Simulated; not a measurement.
# C3H10Si2: one molecule under many settings

How do the results and run time of C3H10Si2 respond when the settings are drawn wide?

The runs use an electronic-structure code, Gaussian basis; the settings change from run to run.

## Step 1: The geometry

The structure was relaxed beforehand with PBE0-D4 in a triple-zeta def2 set.

SMILES `C=C([SiH3])C[SiH3]`, 15 atoms, charge 0, spin multiplicity 1.

Atoms are counted from 1 here; the program's logs count them from 0.

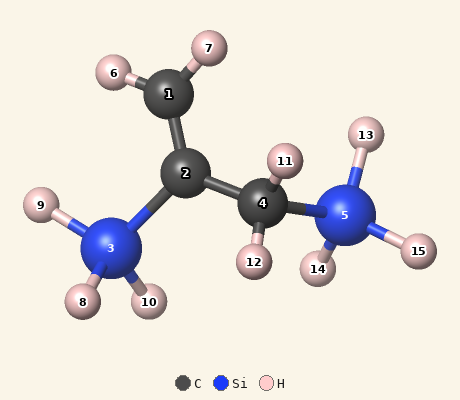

The geometry (carbon dark grey, silicon blue, hydrogen pink); atoms are numbered from 1 in the order of the file.

## Step 2: PBE0/cc-pVTZ-DK

Options: atoms shaken by 0.15 Å, density fitting with def2-universal-jkfit, D3(BJ) with three-body dispersion.

in.yaml reads:

```yaml
crystal:
  periodic: [false, false, false]
  atoms:
    - {symbol: C, position_ang: [-0.264389, 0.212551, 2.056610]}
    - {symbol: C, position_ang: [-0.483216, -0.292062, 0.474316]}
    - {symbol: Si, position_ang: [-1.696990, 0.551370, 0.045627]}
    - {symbol: C, position_ang: [0.562013, -1.038250, -0.258678]}
    - {symbol: Si, position_ang: [1.740919, 0.161794, -1.288884]}
    - {symbol: H, position_ang: [-0.904549, 0.631051, 2.446205]}
    - {symbol: H, position_ang: [0.947670, -0.344005, 2.172523]}
    - {symbol: H, position_ang: [-2.803258, -0.722570, -0.364508]}
    - {symbol: H, position_ang: [-2.850323, 1.305737, 1.035310]}
    - {symbol: H, position_ang: [-1.618096, 1.694808, -0.914496]}
    - {symbol: H, position_ang: [1.089212, -1.742525, 0.375354]}
    - {symbol: H, position_ang: [0.124015, -1.453277, -0.991359]}
    - {symbol: H, position_ang: [2.736871, 0.877418, 0.004932]}
    - {symbol: H, position_ang: [1.019860, 1.371368, -2.102421]}
    - {symbol: H, position_ang: [2.871391, -0.836394, -2.233713]}
basis:
  gaussian: {orbitals: cc-pVTZ-DK, fitting: {mean_field: def2-universal-jkfit}}
hamiltonian: {xc: {name: PBE0}, dispersion: d3bjatm}
output: {forces: true}
```

Command:

```sh
$ dft run in.yaml --threads 4 --pin off --events-out ev --progress --plain --max-ram 10444MiB
```

The log of the run:

```text
Functional definition: PBE0
  name "PBE0"
  cite "Adamo & Barone, J. Chem. Phys. 110, 6158 (1999) doi:10.1063/1.478522"
  cite "Perdew, Burke & Ernzerhof, Phys. Rev. Lett. 77, 3865 (1996) doi:10.1103/PhysRevLett.77.3865"
  parent pbe
  parameter a = 0.25
  parameter kappa = 0.804
  parameter beta = 0.06672455060314922
  exchange = (1 - a)*pbe_x(kappa = kappa, mu = beta*pi^2/3) + a*exact_x
  correlation = pbe_c(beta = beta)
661 factors; integrals over basis functions are off by at most 1.2e0 eV
mean field evaluation 1: about -19037.1602 eV, gradient 5.5e1 eV
mean field evaluation 2: about -19031.2115 eV, gradient 6.9e1 eV
mean field evaluation 4: about -19043.9690 eV, gradient 1.3e1 eV
mean field evaluation 8: about -19044.4345 eV, gradient 1.2e-1 eV
mean field evaluation 16: about -19044.4346 eV, gradient 3.3e-5 eV
mean field -19044.43459100 eV, -699.8700624378 hartree, gradient 3.3e-5 eV, S^2 0.000000; 0 other end points of the search recorded, 0 dependent functions left out
the calculation of the forces begins
reference -19044.43462885 eV, -699.8700638288 hartree; 28, 28 occupied and 270, 270 virtual orbitals, 661 factors
Total energy: -19044.80486152 eV, -699.8836696285 hartree
Relativity: scalar
Atom 0 at    -0.264389     0.212551     2.056610 Å, force    15.830098   -12.922278   -15.052541 eV/Å
Atom 1 at    -0.483216    -0.292062     0.474316 Å, force    10.643568    -2.769354     9.990870 eV/Å
Atom 2 at    -1.696990     0.551370     0.045627 Å, force   -14.080919     5.499885    -3.029376 eV/Å
Atom 3 at     0.562013    -1.038250    -0.258678 Å, force     2.531588     4.197971     4.602727 eV/Å
Atom 4 at     1.740919     0.161794    -1.288884 Å, force     2.681200     0.442445     1.168834 eV/Å
Atom 5 at    -0.904549     0.631051     2.446205 Å, force   -11.271184     7.775363     7.957460 eV/Å
Atom 6 at     0.947670    -0.344005     2.172523 Å, force    -4.222305     2.322581     1.094005 eV/Å
Atom 7 at    -2.803258    -0.722570    -0.364508 Å, force     1.163501     1.711715    -0.225280 eV/Å
Atom 8 at    -2.850323     1.305737     1.035310 Å, force     2.011891    -0.996810    -0.585909 eV/Å
Atom 9 at    -1.618096     1.694808    -0.914496 Å, force     0.304206    -0.403018    -0.454054 eV/Å
Atom 10 at     1.089212    -1.742525     0.375354 Å, force     0.416277    -0.015531    -0.130677 eV/Å
Atom 11 at     0.124015    -1.453277    -0.991359 Å, force    -3.338806    -3.916434    -5.356893 eV/Å
Atom 12 at     2.736871     0.877418     0.004932 Å, force    -1.470108    -0.915302    -2.124770 eV/Å
Atom 13 at     1.019860     1.371368    -2.102421 Å, force     0.729696    -1.629045     0.868419 eV/Å
Atom 14 at     2.871391    -0.836394    -2.233713 Å, force    -1.928703     1.617812     1.277187 eV/Å
Dipole moment:     0.453745    -0.153190    -0.008308 e Å
```

Run time: 4.3 s. Hardware: 4 threads of Intel Xeon Platinum 8488C, shared host; peak memory 0.56 GiB.

Largest force 25.380 eV/Å, dipole 2.30 D.

## Step 3: r2SCANh/6-31G*

Set apart from the defaults: a grid of angular degree 23, a point charge of -1.00 e beside it, D3(BJ) dispersion, relativity set to none, the search for lower states set to light.

in.yaml reads:

```yaml
crystal:
  periodic: [false, false, false]
  atoms:
    - {symbol: C, position_ang: [-0.132171, 0.057971, 1.894380]}
    - {symbol: C, position_ang: [-0.390154, -0.193659, 0.609699]}
    - {symbol: Si, position_ang: [-1.994273, 0.417477, -0.132683]}
    - {symbol: C, position_ang: [0.567519, -0.952443, -0.261663]}
    - {symbol: Si, position_ang: [1.769859, 0.207271, -1.140359]}
    - {symbol: H, position_ang: [-0.816292, 0.625592, 2.515676]}
    - {symbol: H, position_ang: [0.776429, -0.298155, 2.376619]}
    - {symbol: H, position_ang: [-2.798786, -0.742110, -0.609000]}
    - {symbol: H, position_ang: [-2.761212, 1.169616, 0.893314]}
    - {symbol: H, position_ang: [-1.744794, 1.293965, -1.309235]}
    - {symbol: H, position_ang: [1.165718, -1.653205, 0.331045]}
    - {symbol: H, position_ang: [0.044115, -1.542193, -1.021630]}
    - {symbol: H, position_ang: [2.625468, 0.882610, -0.129881]}
    - {symbol: H, position_ang: [1.031093, 1.240081, -1.912554]}
    - {symbol: H, position_ang: [2.635781, -0.563519, -2.074328]}
basis:
  gaussian: {orbitals: "6-31G*", final_grid: {core_spheres: 8, valence_spheres: 7, degree: 23}, point_charges: [{charge: -1.00, position_ang: [5.498, 0.290, -0.041]}]}
hamiltonian: {xc: {name: r2SCANh}, dispersion: d3bj, pseudopotentials: {relativity: none}}
scf: {lower_state_search: light}
```

The command is unchanged.

The log of the run:

```text
Warning: the engine holds no damping parameters fitted to this dispersion correction and functional, so the run takes those fitted to r2scanh beside the three-body term, which d3bj leaves out (hamiltonian.dispersion, under Limitations)
Functional definition: r2SCANh
  name "r2SCANh"
  cite "Bursch, Neugebauer, Ehlert & Grimme, J. Chem. Phys. 156, 134105 (2022) doi:10.1063/5.0086040"
  cite "Furness, Kaplan, Ning, Perdew & Sun, J. Phys. Chem. Lett. 11, 8208 (2020) doi:10.1021/acs.jpclett.0c02405"
  cite "Furness, Kaplan, Ning, Perdew & Sun, J. Phys. Chem. Lett. 11, 9248 (2020) doi:10.1021/acs.jpclett.0c03077"
  parent r2scan
  parameter a = 0.1
  parameter k0 = 0.174
  parameter k1 = 0.065
  parameter a1 = 4.9479
  exchange = (1 - a)*r2scan_x(k0 = k0, k1 = k1, a1 = a1) + a*exact_x
  correlation = r2scan_c
1083 factors; integrals over basis functions are off by at most 1.2e-3 eV
mean field evaluation 1: about -19018.1601 eV, gradient 4.6e1 eV
mean field evaluation 2: about -19014.3589 eV, gradient 5.8e1 eV
mean field evaluation 4: about -19023.5359 eV, gradient 4.4e0 eV
mean field evaluation 8: about -19023.7004 eV, gradient 7.3e-2 eV
mean field evaluation 16: about -19023.7004 eV, gradient 5.2e-5 eV
mean field -19023.70043449 eV, -699.1080962403 hartree, gradient 5.2e-5 eV, S^2 0.000000; 0 other end points of the search recorded, 0 dependent functions left out
reference -19023.70044571 eV, -699.1080966525 hartree; 28, 28 occupied and 75, 75 virtual orbitals, 1083 factors
Total energy: -19023.82106364 eV, -699.1125292795 hartree
```

Run time: 1.2 s. Hardware: 4 threads of Intel Xeon Platinum 8488C, shared host.

## Step 4: B3LYP/6-31G

Set apart from the defaults: atoms shaken by 0.03 Å.

in.yaml reads:

```yaml
crystal:
  periodic: [false, false, false]
  atoms:
    - {symbol: C, position_ang: [-0.135355, 0.038867, 1.903258]}
    - {symbol: C, position_ang: [-0.358058, -0.168432, 0.549100]}
    - {symbol: Si, position_ang: [-1.994106, 0.429099, -0.121992]}
    - {symbol: C, position_ang: [0.577490, -0.995298, -0.220001]}
    - {symbol: Si, position_ang: [1.769851, 0.247939, -1.168254]}
    - {symbol: H, position_ang: [-0.827232, 0.642386, 2.508916]}
    - {symbol: H, position_ang: [0.826841, -0.294821, 2.371430]}
    - {symbol: H, position_ang: [-2.804204, -0.722621, -0.584886]}
    - {symbol: H, position_ang: [-2.800999, 1.183274, 0.918909]}
    - {symbol: H, position_ang: [-1.754878, 1.362457, -1.271967]}
    - {symbol: H, position_ang: [1.178390, -1.595505, 0.323074]}
    - {symbol: H, position_ang: [0.038274, -1.556075, -1.081247]}
    - {symbol: H, position_ang: [2.609951, 0.834604, -0.081713]}
    - {symbol: H, position_ang: [1.052739, 1.210948, -1.981694]}
    - {symbol: H, position_ang: [2.637667, -0.585100, -2.067983]}
basis:
  gaussian: {orbitals: 6-31G}
hamiltonian: {xc: {name: B3LYP}}
output: {forces: true}
```

The command is unchanged.

The log of the run:

```text
Functional definition: B3LYP
  name "B3LYP"
  cite "Stephens, Devlin, Chabalowski & Frisch, J. Phys. Chem. 98, 11623 (1994) doi:10.1021/j100096a001"
  cite "Becke, Phys. Rev. A 38, 3098 (1988) doi:10.1103/PhysRevA.38.3098"
  cite "Lee, Yang & Parr, Phys. Rev. B 37, 785 (1988) doi:10.1103/PhysRevB.37.785"
  cite "Vosko, Wilk & Nusair, Can. J. Phys. 58, 1200 (1980) doi:10.1139/p80-159"
  parameter a0 = 0.2
  parameter ax = 0.72
  parameter ac = 0.81
  exchange = (1 - a0 - ax)*slater_x + ax*b88_x + a0*exact_x
  correlation = (1 - ac)*vwn_rpa_c + ac*lyp_c
981 factors; integrals over basis functions are off by at most 2.4e-4 eV
mean field evaluation 1: about -19019.7695 eV, gradient 4.6e1 eV
mean field evaluation 2: about -19015.1044 eV, gradient 6.0e1 eV
mean field evaluation 4: about -19025.3984 eV, gradient 5.0e0 eV
mean field evaluation 8: about -19025.6654 eV, gradient 1.8e-1 eV
mean field evaluation 16: about -19025.6655 eV, gradient 5.2e-5 eV
mean field -19025.66553055 eV, -699.1803121886 hartree, gradient 5.2e-5 eV, S^2 0.000000; 0 other end points of the search recorded, 0 dependent functions left out
the calculation of the forces begins
reference -19025.66581293 eV, -699.1803225658 hartree; 28, 28 occupied and 45, 45 virtual orbitals, 981 factors
Total energy: -19025.66581293 eV, -699.1803225658 hartree
Atom 0 at    -0.135355     0.038867     1.903258 Å, force     0.424605     0.194310    -1.286606 eV/Å
Atom 1 at    -0.358058    -0.168432     0.549100 Å, force    -0.130887    -0.138783     3.675923 eV/Å
Atom 2 at    -1.994106     0.429099    -0.121992 Å, force    -0.533806     0.679419    -0.180030 eV/Å
Atom 3 at     0.577490    -0.995298    -0.220001 Å, force    -2.258821     2.008946    -4.886845 eV/Å
Atom 4 at     1.769851     0.247939    -1.168254 Å, force     0.562483    -1.308640     0.567342 eV/Å
Atom 5 at    -0.827232     0.642386     2.508916 Å, force     0.425274    -0.316411    -0.123047 eV/Å
Atom 6 at     0.826841    -0.294821     2.371430 Å, force    -1.001988     0.176192    -0.210354 eV/Å
Atom 7 at    -2.804204    -0.722621    -0.584886 Å, force    -0.227321    -0.276874    -0.219338 eV/Å
Atom 8 at    -2.800999     1.183274     0.918909 Å, force     0.253104    -0.168118    -0.123909 eV/Å
Atom 9 at    -1.754878     1.362457    -1.271967 Å, force    -0.120044     0.011088    -0.151128 eV/Å
Atom 10 at     1.178390    -1.595505     0.323074 Å, force     1.907713    -2.401570     1.999109 eV/Å
Atom 11 at     0.038274    -1.556075    -1.081247 Å, force     0.872217     0.429973     1.493815 eV/Å
Atom 12 at     2.609951     0.834604    -0.081713 Å, force     0.120733     0.323767    -0.086978 eV/Å
Atom 13 at     1.052739     1.210948    -1.981694 Å, force    -0.442575     0.701610    -0.363510 eV/Å
Atom 14 at     2.637667    -0.585100    -2.067983 Å, force     0.149315     0.085089    -0.104441 eV/Å
Dipole moment:     0.082394    -0.068426     0.011325 e Å
```

Run time: 1.4 s. Hardware: 4 threads of Intel Xeon Platinum 8488C, shared host.

Largest force 5.746 eV/Å, dipole 0.52 D.

## Step 5: r2SCAN0/aug-pcseg-2

Set apart from the defaults: D4 dispersion.

in.yaml reads:

```yaml
crystal:
  periodic: [false, false, false]
  atoms:
    - {symbol: C, position_ang: [-0.132171, 0.057971, 1.894380]}
    - {symbol: C, position_ang: [-0.390154, -0.193659, 0.609699]}
    - {symbol: Si, position_ang: [-1.994273, 0.417477, -0.132683]}
    - {symbol: C, position_ang: [0.567519, -0.952443, -0.261663]}
    - {symbol: Si, position_ang: [1.769859, 0.207271, -1.140359]}
    - {symbol: H, position_ang: [-0.816292, 0.625592, 2.515676]}
    - {symbol: H, position_ang: [0.776429, -0.298155, 2.376619]}
    - {symbol: H, position_ang: [-2.798786, -0.742110, -0.609000]}
    - {symbol: H, position_ang: [-2.761212, 1.169616, 0.893314]}
    - {symbol: H, position_ang: [-1.744794, 1.293965, -1.309235]}
    - {symbol: H, position_ang: [1.165718, -1.653205, 0.331045]}
    - {symbol: H, position_ang: [0.044115, -1.542193, -1.021630]}
    - {symbol: H, position_ang: [2.625468, 0.882610, -0.129881]}
    - {symbol: H, position_ang: [1.031093, 1.240081, -1.912554]}
    - {symbol: H, position_ang: [2.635781, -0.563519, -2.074328]}
basis:
  gaussian: {orbitals: aug-pcseg-2}
hamiltonian: {xc: {name: r2SCAN0}, dispersion: d4}
```

Same command.

The log of the run:

```text
Functional definition: r2SCAN0
  name "r2SCAN0"
  cite "Bursch, Neugebauer, Ehlert & Grimme, J. Chem. Phys. 156, 134105 (2022) doi:10.1063/5.0086040"
  cite "Furness, Kaplan, Ning, Perdew & Sun, J. Phys. Chem. Lett. 11, 8208 (2020) doi:10.1021/acs.jpclett.0c02405"
  cite "Furness, Kaplan, Ning, Perdew & Sun, J. Phys. Chem. Lett. 11, 9248 (2020) doi:10.1021/acs.jpclett.0c03077"
  parent r2scan
  parameter a = 0.25
  parameter k0 = 0.174
  parameter k1 = 0.065
  parameter a1 = 4.9479
  exchange = (1 - a)*r2scan_x(k0 = k0, k1 = k1, a1 = a1) + a*exact_x
  correlation = r2scan_c
1910 factors; their error is unknown
mean field evaluation 1: about -19017.4509 eV, gradient 6.0e1 eV
mean field evaluation 2: about -19011.7726 eV, gradient 7.3e1 eV
mean field evaluation 4: about -19026.2002 eV, gradient 6.0e0 eV
mean field evaluation 8: about -19026.2877 eV, gradient 8.0e-2 eV
mean field evaluation 16: about -19026.3514 eV, gradient 4.2e-5 eV
mean field -19026.35141337 eV, -699.2055179171 hartree, gradient 4.2e-5 eV, S^2 0.000000; 0 other end points of the search recorded, 0 dependent functions left out
reference -19026.35143448 eV, -699.2055186929 hartree; 28, 28 occupied and 440, 440 virtual orbitals, 1910 factors
Total energy: -19026.46444015 eV, -699.2096715749 hartree
```

Run time: 16 s. Hardware: 4 threads of Intel Xeon Platinum 8488C, shared host; peak memory 1.7 GiB.

## Step 6: HSE06/def2-TZVPD

Options: finite nuclei.

Changes to in.yaml since step 5:

```diff
@@ -19,3 +19,4 @@
 basis:
-  gaussian: {orbitals: aug-pcseg-2}
-hamiltonian: {xc: {name: r2SCAN0}, dispersion: d4}
+  gaussian: {orbitals: def2-TZVPD, nuclear_model: gaussian}
+hamiltonian: {xc: {name: HSE06}}
+output: {forces: true}
```

Same command.

The log of the run:

```text
Functional definition: HSE06
  name "HSE06"
  cite "Heyd, Scuseria & Ernzerhof, J. Chem. Phys. 118, 8207 (2003) doi:10.1063/1.1564060"
  cite "Krukau, Vydrov, Izmaylov & Scuseria, J. Chem. Phys. 125, 224106 (2006) doi:10.1063/1.2404663"
  cite "Heyd & Scuseria, J. Chem. Phys. 120, 7274 (2004) doi:10.1063/1.1668634"
  cite "Ernzerhof & Perdew, J. Chem. Phys. 109, 3313 (1998) doi:10.1063/1.476928"
  cite "Perdew, Burke & Ernzerhof, Phys. Rev. Lett. 77, 3865 (1996) doi:10.1103/PhysRevLett.77.3865"
  parent pbe
  parameter a = 0.25
  parameter omega = 0.11/bohr
  # The whole range is PBE's own exchange, as in plane waves. The composition of these papers is wPBEh.
  exchange = pbe_x - a*pbe_x_sr(omega) + a*exact_x_sr(omega)
  correlation = pbe_c
1624 factors; their error is unknown
231 factors; integrals over basis functions are off by at most 4.0e-7 eV
mean field evaluation 1: about -19009.7712 eV, gradient 6.0e1 eV
mean field evaluation 2: about -18998.0148 eV, gradient 8.6e1 eV
mean field evaluation 4: about -19018.5933 eV, gradient 8.4e0 eV
mean field evaluation 8: about -19018.7564 eV, gradient 1.3e-1 eV
mean field evaluation 16: about -19018.7531 eV, gradient 4.0e-4 eV
mean field -19018.75307896 eV, -698.9262842778 hartree, gradient 4.8e-5 eV, S^2 0.000000; 0 other end points of the search recorded, 0 dependent functions left out
the calculation of the forces begins
reference -19018.75313707 eV, -698.9262864134 hartree; 28, 28 occupied and 259, 259 virtual orbitals, 1624 factors
Total energy: -19018.75313707 eV, -698.9262864134 hartree
Atom 0 at    -0.132171     0.057971     1.894380 Å, force     0.001147     0.003292     0.042972 eV/Å
Atom 1 at    -0.390154    -0.193659     0.609699 Å, force    -0.001886    -0.012109    -0.022131 eV/Å
Atom 2 at    -1.994273     0.417477    -0.132683 Å, force    -0.026227     0.006847    -0.003380 eV/Å
Atom 3 at     0.567519    -0.952443    -0.261663 Å, force    -0.004966    -0.004574     0.002718 eV/Å
Atom 4 at     1.769859     0.207271    -1.140359 Å, force     0.027196     0.004456    -0.017016 eV/Å
Atom 5 at    -0.816292     0.625592     2.515676 Å, force    -0.004750     0.005105     0.008693 eV/Å
Atom 6 at     0.776429    -0.298155     2.376619 Å, force     0.006819    -0.001395     0.007931 eV/Å
Atom 7 at    -2.798786    -0.742110    -0.609000 Å, force    -0.006336    -0.001375    -0.001009 eV/Å
Atom 8 at    -2.761212     1.169616     0.893314 Å, force    -0.005564     0.002284     0.000617 eV/Å
Atom 9 at    -1.744794     1.293965    -1.309235 Å, force    -0.006495     0.004442    -0.003991 eV/Å
Atom 10 at     1.165718    -1.653205     0.331045 Å, force     0.005089    -0.007102     0.002088 eV/Å
Atom 11 at     0.044115    -1.542193    -1.021630 Å, force    -0.000116    -0.006943    -0.005559 eV/Å
Atom 12 at     2.625468     0.882610    -0.129881 Å, force     0.005906     0.003082    -0.002808 eV/Å
Atom 13 at     1.031093     1.240081    -1.912554 Å, force     0.005592     0.002819    -0.005124 eV/Å
Atom 14 at     2.635781    -0.563519    -2.074328 Å, force     0.004590     0.001170    -0.004001 eV/Å
Dipole moment:     0.064096    -0.132879     0.073836 e Å
```

It took 8 s on 4 threads of Intel Xeon Platinum 8488C, shared host; peak memory 1.1 GiB.

Largest force 0.043 eV/Å, dipole 0.79 D.

## Step 7: PBE0/STO-3G

Set apart from the defaults: high accuracy.

Changes to in.yaml since step 6:

```diff
@@ -19,4 +19,5 @@
 basis:
-  gaussian: {orbitals: def2-TZVPD, nuclear_model: gaussian}
-hamiltonian: {xc: {name: HSE06}}
+  gaussian: {orbitals: STO-3G}
+hamiltonian: {xc: {name: PBE0}}
+accuracy: high
 output: {forces: true}
```

The command is unchanged.

The log of the run:

```text
Functional definition: PBE0
  name "PBE0"
  cite "Adamo & Barone, J. Chem. Phys. 110, 6158 (1999) doi:10.1063/1.478522"
  cite "Perdew, Burke & Ernzerhof, Phys. Rev. Lett. 77, 3865 (1996) doi:10.1103/PhysRevLett.77.3865"
  parent pbe
  parameter a = 0.25
  parameter kappa = 0.804
  parameter beta = 0.06672455060314922
  exchange = (1 - a)*pbe_x(kappa = kappa, mu = beta*pi^2/3) + a*exact_x
  correlation = pbe_c(beta = beta)
943 factors; integrals over basis functions are off by at most 4.4e-9 eV
mean field evaluation 1: about -18796.3999 eV, gradient 1.8e1 eV
mean field evaluation 2: about -18796.9903 eV, gradient 1.3e1 eV
mean field evaluation 4: about -18797.5954 eV, gradient 5.4e-1 eV
mean field evaluation 8: about -18797.4760 eV, gradient 3.3e-3 eV
mean field evaluation 16: about -18797.4760 eV, gradient 1.0e-7 eV
mean field -18797.47597355 eV, -690.7945006411 hartree, gradient 1.9e-8 eV, S^2 0.000000; 0 other end points of the search recorded, 0 dependent functions left out
the calculation of the forces begins
reference -18797.47597571 eV, -690.7945007205 hartree; 28, 28 occupied and 15, 15 virtual orbitals, 943 factors
Total energy: -18797.47597571 eV, -690.7945007205 hartree
Atom 0 at    -0.132171     0.057971     1.894380 Å, force     0.113280    -0.177196    -0.260719 eV/Å
Atom 1 at    -0.390154    -0.193659     0.609699 Å, force    -0.858028     0.460440     0.362977 eV/Å
Atom 2 at    -1.994273     0.417477    -0.132683 Å, force    -0.918021     0.246382    -0.523596 eV/Å
Atom 3 at     0.567519    -0.952443    -0.261663 Å, force     0.795621    -0.225205    -0.604588 eV/Å
Atom 4 at     1.769859     0.207271    -1.140359 Å, force     0.754339     0.654148    -0.505397 eV/Å
Atom 5 at    -0.816292     0.625592     2.515676 Å, force    -0.181307     0.175966     0.282411 eV/Å
Atom 6 at     0.776429    -0.298155     2.376619 Å, force     0.212208    -0.047453     0.192093 eV/Å
Atom 7 at    -2.798786    -0.742110    -0.609000 Å, force     0.562817     0.833977     0.373169 eV/Å
Atom 8 at    -2.761212     1.169616     0.893314 Å, force     0.525206    -0.524567    -0.739354 eV/Å
Atom 9 at    -1.744794     1.293965    -1.309235 Å, force    -0.151250    -0.590471     0.854772 eV/Å
Atom 10 at     1.165718    -1.653205     0.331045 Å, force     0.003215    -0.072527     0.116465 eV/Å
Atom 11 at     0.044115    -1.542193    -1.021630 Å, force    -0.151395    -0.071565    -0.028164 eV/Å
Atom 12 at     2.625468     0.882610    -0.129881 Å, force    -0.595729    -0.471672    -0.738772 eV/Å
Atom 13 at     1.031093     1.240081    -1.912554 Å, force     0.517715    -0.742819     0.539879 eV/Å
Atom 14 at     2.635781    -0.563519    -2.074328 Å, force    -0.628670     0.552561     0.678824 eV/Å
Dipole moment:     0.024744    -0.034138    -0.076090 e Å
```

Wall time 2.2 s (4 threads of Intel Xeon Platinum 8488C, shared host).

Largest force 1.119 eV/Å, dipole 0.42 D.

[end of part 1 of 2]
